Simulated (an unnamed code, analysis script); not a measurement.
# Energy of MnPt against its magnetic moment

MnPt (space group P4/mmm, No. 123); a = 2.830 Å and c = 3.660 Å. The total spin moment was held at a series of values (the cell holds 2 atoms), calculated in the unnamed code with the PBEsol functional (a plane-wave cutoff of 420 eV and 14 × 14 × 11 k-points). The second plot shows the slope dE/dM, which is the magnetic field needed to hold each moment (1 meV/μB is 17.3 T). Energies count from the state without a moment.

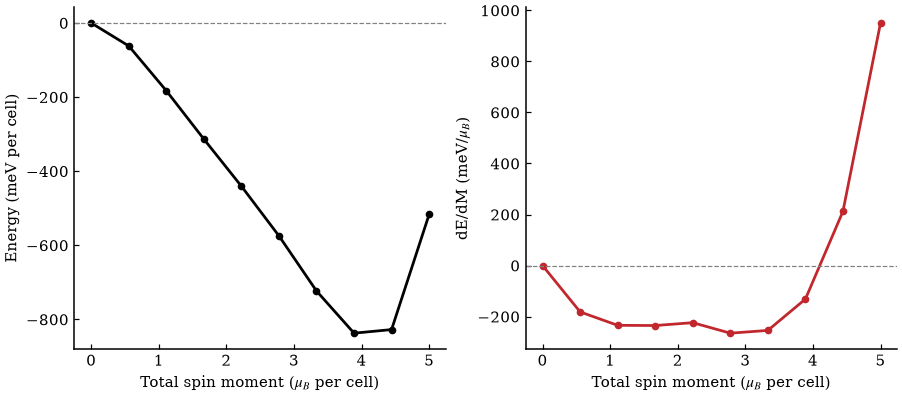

The curve falls from the start: without spin the crystal is unstable towards a moment, as by Stoner's criterion. A run with a free moment settles at 4.15 μB per cell, where the slope vanishes. The lowest point of the curve is 837 meV below the state without spin. Holding 5.00 μB would take about 16000 T, far more than any laboratory magnet gives. Only uniform moments are compared here, while the real crystal is an antiferromagnet below about 970 K (arXiv:2003.11569).

Wall times in the study that this comes from, which may hold more runs than are used here (unnamed code, MnPt, 2 atoms, k-mesh 14×14×11, cutoff 420 eV), on shared hosts:

| run | level | hardware | runs | wall time |
| --- | --- | --- | --- | --- |
| SCF, from a saved state | PBEsol, spin-polarised | 2 threads of Intel Xeon at 2.50GHz (Skylake/Cascade Lake) | 1 | 32 s |
| SCF | PBEsol | 1 thread of Intel Xeon at 2.50GHz (Skylake/Cascade Lake) | 2 | 23 to 25 s each |
| SCF | PBEsol, spin-polarised | 1 thread of Intel Xeon at 2.50GHz (Skylake/Cascade Lake) | 13 | 42 to 62 s each |

Each time is that of one step. Some steps read the files of earlier runs, which need not all be listed here.
